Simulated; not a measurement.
**Single-point calculation, with input and output: LiLa24O36 (part 1 of 2)**

The run: single-point calculation of LiLa24O36 (defect cell, 61 atoms in the cell). Method and program: DFT PBE, scalar-relativistic, plane waves, PAW, spin-polarised.

The structure derives from an entry of the Crystallography Open Database.

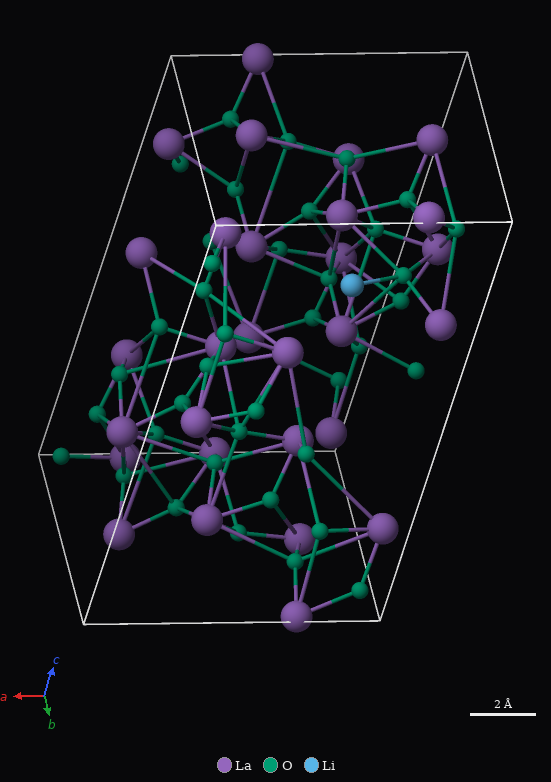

*The structure (ball-and-stick view of the cell of the calculation, seen at an oblique angle). An atom can appear more than once, as a periodic image.*

Results in brief:

| quantity | value |
| --- | --- |
| outcome | converged |
| electrons treated | 483 |
| free energy | −170619.2508 eV |
| Fermi energy | 12.184 eV |
| gap on the k-point mesh | none (metallic) |
| net moment of the cell | 0.87 μB |
| integrated absolute moment | 4.58 μB |
| largest force (length of the vector) | 3.974 eV/Å |
| hardware | 8 threads of Arm Neoverse N1, 98 GiB of memory available, shared host |
| wall time | 9.3 min (CPU time 74 min) |
| peak memory | 13 GiB |

Notes on the run: the state was not tested for a lower one.

Input file:
```yaml
crystal:
  lattice:
    - [-5.895, 3.40348, -6.12]
    - [5.895, -3.40348, -6.12]
    - [-5.895, -10.21044, 6.12]
  atoms:
    - { symbol: La, position: [0.8628812416, 0.7193529364, 0.8604474569], spin: 0.01 }
    - { symbol: La, position: [0.344397705, 0.1810478234, 0.8121961746] }
    - { symbol: La, position: [0.0232406578, 0.4215016784, 0.6853471351] }
    - { symbol: La, position: [0.5865661619, 0.9210831603, 0.6439526681], spin: 0.03 }
    - { symbol: La, position: [0.2158585856, 0.0583354336, 0.51021205], spin: 0.02 }
    - { symbol: La, position: [0.6950601041, 0.5559288602, 0.5054895644], spin: 0.01 }
    - { symbol: La, position: [0.3744090517, 0.6906748921, 0.3234920758] }
    - { symbol: La, position: [0.8876768751, 0.2172349605, 0.3408831914] }
    - { symbol: La, position: [0.5313878797, 0.3705471111, 0.1580256675] }
    - { symbol: La, position: [0.049025784, 0.8681258392, 0.17548225] }
    - { symbol: La, position: [0.7180527573, 0.0457680593, 0.0088637718], spin: -0.03 }
    - { symbol: La, position: [0.2024653254, 0.5311245863, 0.0074986518], spin: -0.01 }
    - { symbol: La, position: [0.4388891149, 0.5745266225, 0.8391889185], spin: 0.01 }
    - { symbol: La, position: [0.9632405263, 0.1601304569, 0.8465096187] }
    - { symbol: La, position: [0.6188803174, 0.308692302, 0.6498309174], spin: 0.01 }
    - { symbol: La, position: [0.0575740431, 0.7993862974, 0.6568776619], spin: 0.02 }
    - { symbol: La, position: [0.8309362049, 0.9595692602, 0.4886094236], spin: 0.01 }
    - { symbol: La, position: [0.279611063, 0.4864445033, 0.5102140115], spin: 0.03 }
    - { symbol: La, position: [0.955000368, 0.6208692603, 0.3206363429] }
    - { symbol: La, position: [0.462641761, 0.1228981756, 0.3414727383] }
    - { symbol: La, position: [0.1366216539, 0.3011237517, 0.174785393] }
    - { symbol: La, position: [0.6254067645, 0.7860192543, 0.1673844611] }
    - { symbol: La, position: [0.2703648352, 0.9505556023, -0.0075672274], spin: -0.02 }
    - { symbol: La, position: [0.7897230531, 0.4434106482, -0.0129018018], spin: -0.01 }
    - { symbol: O, position: [0.9550046812, 0.9563336334, 0.8856781378], spin: -0.02 }
    - { symbol: O, position: [0.4281632767, 0.4074502171, 0.9102705644], spin: 0.07 }
    - { symbol: O, position: [0.1913256495, 0.6572993922, 0.7213850172] }
    - { symbol: O, position: [0.6897921098, 0.1696699571, 0.7346097738] }
    - { symbol: O, position: [0.320316664, 0.3072221245, 0.5661329065] }
    - { symbol: O, position: [0.7985717081, 0.7935480918, 0.5576264037], spin: -0.01 }
    - { symbol: O, position: [0.4115257531, 0.9243076057, 0.3897304209], spin: 0.02 }
    - { symbol: O, position: [0.974528627, 0.4627401244, 0.398155518] }
    - { symbol: O, position: [0.6023881736, 0.6100744339, 0.2355395388], spin: 0.01 }
    - { symbol: O, position: [0.1036801948, 0.1084871338, 0.2243899468], spin: 0.01 }
    - { symbol: O, position: [0.7860457513, 0.2898805518, 0.0687087233], spin: -0.03 }
    - { symbol: O, position: [0.2762300748, 0.7741799808, 0.054997898], spin: -0.01 }
    - { symbol: O, position: [0.7705832523, 0.1267740278, 0.8928797971], spin: 0.12 }
    - { symbol: O, position: [0.2333632848, 0.5717061448, 0.875815966], spin: 0.02 }
    - { symbol: O, position: [0.8646055959, 0.6994218975, 0.7079861242], spin: 0.01 }
    - { symbol: O, position: [0.4518397988, 0.2786837936, 0.7245135843], spin: 0.01 }
    - { symbol: O, position: [0.0803319663, 0.3924653874, 0.5440598044], spin: -0.02 }
    - { symbol: O, position: [0.6633026096, 1.0230277439, 0.5416689178] }
    - { symbol: O, position: [0.2610910354, 0.1052178408, 0.381004798], spin: 0.04 }
    - { symbol: O, position: [0.7816654398, 0.6159936734, 0.3890905668], spin: -0.02 }
    - { symbol: O, position: [0.4321952365, 0.7844199318, 0.2155533413] }
    - { symbol: O, position: [0.9432357294, 0.2813652481, 0.2206966801], spin: -0.01 }
    - { symbol: O, position: [0.6410925627, 0.4865591436, 0.0710308288], spin: -0.01 }
    - { symbol: O, position: [0.0750682036, 0.9207810667, 0.0433052513], spin: -0.04 }
    - { symbol: O, position: [0.0959881866, 0.7507307598, 0.8772610895], spin: 0.01 }
    - { symbol: O, position: [0.5929286341, 0.249385099, 0.8878970724], spin: 0.2 }
    - { symbol: O, position: [0.2430133914, 0.3818313916, 0.7209789035], spin: -0.01 }
    - { symbol: O, position: [0.8375463562, 0.972169623, 0.7154831315] }
    - { symbol: O, position: [0.4509085585, 0.1017042093, 0.5530491462] }
    - { symbol: O, position: [0.9260409796, 0.5595664544, 0.5578099734], spin: -0.01 }
    - { symbol: O, position: [0.6156850478, 0.7826107978, 0.3877728258], spin: 0.01 }
    - { symbol: O, position: [0.1327244906, 0.282579267, 0.3854214813], spin: 0.04 }
    - { symbol: O, position: [0.768855481, 0.4192702024, 0.2276092215], spin: -0.05 }
    - { symbol: O, position: [0.2893934571, 0.9570820044, 0.2089650002], spin: 0.01 }
    - { symbol: O, position: [0.96322382, 0.1209799751, 0.047267724], spin: -0.03 }
    - { symbol: O, position: [0.4414519776, 0.6000621864, 0.0546556954], spin: 0.02 }
    - { symbol: Li, position: [0.4065574379, 0.8118580424, 0.7645189526] }
magnetization:
  spin_polarized: true
basis:
  ecutwfc: 420
  fft_grid_basis: typed
kpoints:
  mp_grid: { grid: [2, 2, 2] }
hamiltonian:
  xc: pbe
  pseudopotentials: { kind: paw }
scf:
  occupations: { method: gaussian, width: 0.05 }
  n_extra_bands: 22
output:
  forces: true
  stress: false
  eigenvalues: true
  bader: false
  write_density: false
  volumetric_format: npy
  populations: true
  band_densities:
    - { e_range: [-0.25, 0.25] }
    - { e_range: [-1.2, 0.0] }
    - { e_range: [0.0, 1.2] }
  dos:
    e_range: [-30, 8]
    de: 0.02
    method: { smearing: { sigma: 0.03, scheme: gaussian } }
    projected: { site_lists: { La: [La], Li: [Li], O: [O] } }
checkpoint:
  read: start.run
  write: ck
  compress: false
  write_wavefunctions: false
  write_every: 100000
```

Command:
```bash
dft run input.yaml --threads 8 --pin off --max-ram 16384MiB --backend cpu --events-out ev --progress --plain --runs-dir out
```

What the program printed:
```
Warning: the band count 264 (scf.n_extra_bands) hosts the net moment |M| = 0.4100 μB (N_el = 483) but caps the reachable moment at 2·n_bands − N_el = 45.0000 μB, below the 304 bands that the automatic rule leaves for it — a moment growing past the seed, or the majority channel's smearing tail, pins there with fewer empty majority states than that count leaves; raise or omit scf.n_extra_bands unless the cap is intended
Warning: checkpoint.read: spin seed differs: saved d19af7a24393…, current d7e474657265…; the loaded state replaces the seed-built initial guess (but the starting_ns of a DFT+U solve that opens without the state's occupation matrices), so the run may converge into the producing seed's basin, or, where the symmetry group that follows from this deck's starting moments and starting_ns does not hold the saved magnetisation, lose that magnetisation at its first build. Where atoms have moved since the state was saved, this difference can also decide whether moments are moved with them. A self-consistent run of this deck without the state starts from its starting moments and, under a DFT+U term, its starting_ns
La: projections on atomic orbitals take those of the free atom [Kr 4d10] 4f0 5s2 5p6 5d1 6s2, of charge +0.00 (hamiltonian.pseudopotentials.projection_atoms); the dataset's partial waves leave at most 1.9e-5 of an orbital's norm unspanned inside its sphere
scf.n_extra_bands = 22 over 242 filled bands (N_el = 483.0): the run solves 264 bands
Engine: dft, aarch64-unknown-linux-gnu
Pseudopotentials: kind: paw
Pseudopotential: La, paw, valence charge 11, recommended cutoff 420 eV (normal), La.paw
Pseudopotential: O, paw, valence charge 6, recommended cutoff 420 eV (normal), O.paw
Pseudopotential: Li, paw, valence charge 3, recommended cutoff 420 eV (normal), Li.paw
Functional definition: PBE
  parameter kappa = 0.804
  parameter beta = 0.06672455060314922
  exchange = pbe_x(kappa = kappa, mu = beta*pi^2/3)
  correlation = pbe_c(beta = beta)
Crystal: 61 atoms, lattice volume = 982.310 Å³
Basis set: ecut = 420 eV, 19233 PW (Γ), exchange–correlation on 128×128×180 points (8 copies of the dense FFT grid, shifted against one another)
Bands: 264, of which v1, the nominal top of the filled ones, is band 242 counted from 1 (241 counted from 0)
Symmetry: 1 space group operations
Space group: P1 (ITA 1), of the structure as read, at distance tolerance 9.9e-5 Å
Magnetic group: BNS 1.1 (UNI 1), of the structure as read, at distance tolerance 9.9e-5 Å
k-points: 8
Non-local potential: La, projectors of the file, l = 0: 3, l = 1: 2, l = 2: 2, l = 3: 3
Non-local potential: O, projectors of the file, l = 0: 2, l = 1: 2, l = 2: 1
Non-local potential: Li, projectors of the file, l = 0: 3, l = 1: 2, l = 2: 1
PAW form: soft (Blöchl's): semilocal exchange-correlation on the pseudo side does not see the compensation charge
PAW one-centre angular grid: La, 590 points (default); XC on 64 Gauss nodes
PAW one-centre angular grid: O, 110 points (default); XC on 64 Gauss nodes
PAW one-centre angular grid: Li, 110 points (default); XC on 64 Gauss nodes
Initial density: read from a saved state, or passed on in memory by an earlier SCF of this step, an earlier step, the calling program or the single point that the run made first
Stability of the state it starts from, as read at its close in the collinear treatment: not read negative (Ritz values of 1 − χ₀K, real part plus size of imaginary part, from 0.17 to 0.21, by its mixing steps under no symmetry); its run was given moments
Starting moments: Σ|m| = 1.09 μB on 41 of 61 sites; this step starts from the density that it was given
Initial wavefunctions: pseudopotential atomic-orbital guess
Functional: x = pbe(κ = 0.804, μ = 0.2195149727645171), c = pbe(β = 0.06672455060314922)
iter 1 solved again at ethr=9.79e-6 eV; its pass at ethr=3.10e-3 eV (dr2=4.73e-2 eV) is discarded
SCF iter   1: F=—  HF=-170619.251308 eV  |F-HF|=—  |Δ(HF+E_count)|=         —  Δρ=2.18e-6 (↑2.18e-6 ↓2.14e-6)  dr2=2.14e-7  dr2_m=5.69e-9  M=0.871 μB ∫|m|=4.531 μB  β_m=0.30  ethr=9.79e-6  ⟨swp⟩=2.8  Hψ=29364  notcnv=0
eigensolver tolerance schedule: the retry pair's looser diagonalisation over-reported the residual by 221401.04 of it (diagonalisation noise at an unbounded share of the residual, at the tolerance the schedule requests for it); recorded, not acted on — ethr = c·dr2/N_el stays at c = 1.0e-1
preconditioner: auto → Kerker (q_TF=auto, 2.424 Å⁻¹)  [metal: Δε(μ)=0.016 eV  Ē_g=10.426 eV  σ=0.050 eV  W_gap=0.18  n_scr=236 (ndim 8)  ℏωp=24.7 eV  f_vac=0.000  D(μ)=30.49/eV (n_scr^D=220)]
spin=Collinear: Kerker preconditioning applied to the charge; magnetization (m = ρ↑ − ρ↓) channel mixes plain (no charge-response kernel on spin).
SCF iter   2: F=—  HF=-170619.250801 eV  |F-HF|=—  |Δ(HF+E_count)|=   5.07e-4  Δρ=9.60e-7 (↑9.60e-7 ↓8.81e-7)  dr2=3.92e-8  dr2_m=8.23e-10  M=0.871 μB ∫|m|=4.532 μB  β_m=0.26  ethr=2.07e-11  ⟨swp⟩=6.8  Hψ=27283  notcnv=0
SCF iter   3: F=-170619.250801 eV  HF=-170619.250801 eV  |F-HF|=4.05e-9  |Δ(HF+E_count)|=   2.27e-9  Δρ=5.34e-7 (↑5.34e-7 ↓4.44e-7)  dr2=7.05e-9  dr2_m=6.15e-10  M=0.871 μB ∫|m|=4.532 μB  ethr=8.12e-12  ⟨swp⟩=2.9  Hψ=8416  notcnv=0
SCF 1 converged in 3 iterations: F = -170619.250801 eV  dr2 = 7.05e-9
  greatest PAW one-centre occupation: 1.000 electrons in one spin orbital (limit 2), on the Li atom at site 60 (counted from 0), in its partial waves of l = 0
NSCF: frozen V_eff on 8 k-points
SCF converged after 3 iterations
Magnetization: 0.8714 μB (241.9357 up, 241.0643 down)
Absolute magnetization: 4.5762 μB (∫|ρ↑−ρ↓|, with the PAW one-centre terms)
Spin contamination: 2.0019 ħ² per cell (⟨S²⟩ above its minimum at these occupations)
Per-site moments (μB) at R_I (Å): [(0.012975886319056421, 0.8175302407970076), (0.0008419042424931685, 0.8213362562688553), (7.705025486609558e-7, 0.8329071564364032), (0.03230249535698188, 0.869230115432673), (0.021368261744550414, 0.8287206839627036), (0.012935169497364627, 0.8270627316355826), (0.0009309377803906237, 0.8214638735581877), (-0.0029034893907785306, 0.841988074222849), (-0.0035607238140624776, 0.8333112556952195), (-0.0023521614262591957, 0.8379793132336957), (-0.028819638168808927, 0.849331479268465), (-0.01027442014807833, 0.8209317840667706), (0.009842972447228693, 0.8408377282153653), (0.0035530258342840997, 0.8057259653830361), (0.005010102668103663, 0.816361095764793), (0.015927897052406163, 0.855638925537879), (0.010523774814743106, 0.8032373776247084), (0.025705063635807286, 0.8344089682682326), (0.0008043510400673259, 0.8298475681405606), (-0.0013339370021606858, 0.8292433005731455), (0.0005356761581048998, 0.8429391593914182), (-0.0016381589338260308, 0.8488873738685151), (-0.022871912224166048, 0.8370449935510875), (-0.00885456038045727, 0.827797986384974), (-0.018616451323862936, 0.860211756592944), (0.0695782485786923, 0.8213362562688553), (-0.0031199968952766027, 0.855638925537879), (0.00384322260176345, 0.816361095764793), (0.0031385945490264295, 0.8344089682682326), (-0.013121234601210868, 0.8421466319693949), (0.015369973916389288, 0.8214638735581877), (0.0012279258322899346, 0.8298475681405606), (0.008223050769973228, 0.8438385731513508), (0.006057457262945676, 0.8452749026595863), (-0.02842882614545146, 0.8354999616308006), (-0.012441259092296443, 0.8370449935510875), (0.12199061451034425, 0.849331479268465), (0.02002304456151967, 0.8209317840667706), (0.006956514636456893, 0.8175302407970076), (0.013428322893764208, 0.8537179316928928), (-0.01758026227882784, 0.8446281748161657), (0.00027167364127799745, 0.8032373776247084), (0.04174535250800802, 0.8408707927853887), (-0.018149550769908568, 0.8499040549664907), (-0.0004228627514195151, 0.845476312215839), (-0.014527707873478103, 0.841988074222849), (-0.00588266896324047, 0.827797986384974), (-0.042274238224049056, 0.8379793132336957), (0.009432100491064584, 0.8476207686169723), (0.1983707900858309, 0.852870840876398), (-0.006114933866651636, 0.8329071564364032), (-0.0016867925578112404, 0.8057259653830361), (-0.003947356020755852, 0.8287206839627036), (-0.007066792769822737, 0.8270627316355826), (0.0059698213056735274, 0.8570272584546272), (0.03605705442417453, 0.8481360961265443), (-0.050439960390293144, 0.8333112556952195), (0.006323364728222828, 0.8292433005731455), (-0.030681440521756604, 0.8429391593914182), (0.019695342423363453, 0.8449549794555961), (-0.0005754103035811575, 0.867794791042153)]
Free energy (F): -170619.250801 eV
Harris-Foulkes:  -170619.250801 eV  (|F-HF|=4.05e-9)
Internal energy: -170619.212691 eV  (E = F + TS)
E sigma→0 (E₀):  -170619.231746 eV
Entropy (-TS):   -0.038110 eV (-0.625 meV/atom)
Fermi energy:    12.183781 eV
--- Per-component energies (eV) ---
  E_band       = 83.413993
  E_kinetic    = 11271.748211
  E_local      = -29544.442515  (includes V_loc(G=0)·N_el)
  E_nonlocal   = 4067.743555
  E_hartree    = 12106.618909
  E_xc         = -6100.321232
  E_vxc        = -7067.632835  (∫ρ·V_xc dr)
  E_paw        = -135749.217465  (= ΣΔE_a)
  E_vpaw       = -2857.336579  (= ΣTr[D̂ρ^β])
  E_aug_tail   = 0.087360  (compensation charges beyond the density's cutoff)
  E_ewald      = -26671.429514
  E_smearing   = -0.038110  (= −TS)
  E_closure    = -0.000000  (closes the sum)
  Σ components = -170619.250801   (vs F -170619.250801, Δ=0.00e0)
--- Forces (eV/Å), atoms counted from 1 ---
  atom   1  La    -0.07214869    -1.50506303     0.01638663
  atom   2  La     0.32736072     0.58685754     0.33699422
  atom   3  La     0.83845949    -1.40429226    -0.20174231
  atom   4  La     0.09484211    -0.19129143    -0.01798062
  atom   5  La     0.50745985    -0.72817377    -0.37509573
  atom   6  La     0.89455056     0.09861583     0.58166814
  atom   7  La    -0.68484740     0.42217579     0.16220563
  atom   8  La     0.02901706    -0.74051363    -0.19654537
  atom   9  La     0.51729842     0.90775612    -0.51190623
  atom  10  La    -0.66636611    -0.29534289    -0.22115013
  atom  11  La    -0.10387777    -0.33088335    -0.19503345
  atom  12  La    -0.28771300    -0.50108994    -0.15323903
  atom  13  La     0.33044748     0.67399057     0.10951322
  atom  14  La    -0.24482610    -0.81674225    -0.75946243
  atom  15  La     1.35370206     0.11061365    -0.87596479
  atom  16  La     0.23755955    -1.27901789     0.37198104
  atom  17  La     0.18795045     1.20855047    -0.64616320
  atom  18  La     0.87369487    -1.20217711     0.20328541
  atom  19  La     0.44420735     0.45875672     0.23106121
  atom  20  La    -0.99700312    -0.05927936     0.44190216
  atom  21  La    -0.30341236    -0.12862403     0.12594761
  atom  22  La    -0.06773998     0.14589623     0.36389171
  atom  23  La     0.37201695    -0.12742573     0.52046205
  atom  24  La     0.23157236     0.96842905     0.27605382
  atom  25  O     -0.53572195     0.69038324    -1.09184051
  atom  26  O     -0.75057467    -1.23815444     2.14663201
  atom  27  O     -1.44543985     1.18637820    -3.50649012
  atom  28  O     -0.77151520    -1.00761174    -2.08656107
  atom  29  O     -0.34663608    -0.16859585    -3.28441611
  atom  30  O     -0.31630903    -0.94746371     0.43209486
  atom  31  O     -0.21044654    -0.50902720     2.89363112
  atom  32  O     -0.55979664    -0.85254157    -2.86882294
  atom  33  O     -0.31498552    -0.36140381     1.37594634
  atom  34  O      0.38201386    -0.15629644     1.18486224
  atom  35  O      0.20196621    -0.66839762    -0.21189446
  atom  36  O      0.01345658    -0.02779104    -0.54733498
  atom  37  O      0.63347786     0.75360981     1.16944475
  atom  38  O      1.00843070     0.49086623     1.47126275
  atom  39  O      0.68132371     0.88448105     2.73395035
  atom  40  O     -0.18256057    -0.77409532    -0.78862792
  atom  41  O     -0.60347085     0.77072053     3.00550390
  atom  42  O      1.48038515    -0.12615783    -3.49743766
  atom  43  O      0.49018778     0.32099593     1.30617114
  atom  44  O     -0.36052002    -0.31427847    -1.24424028
```
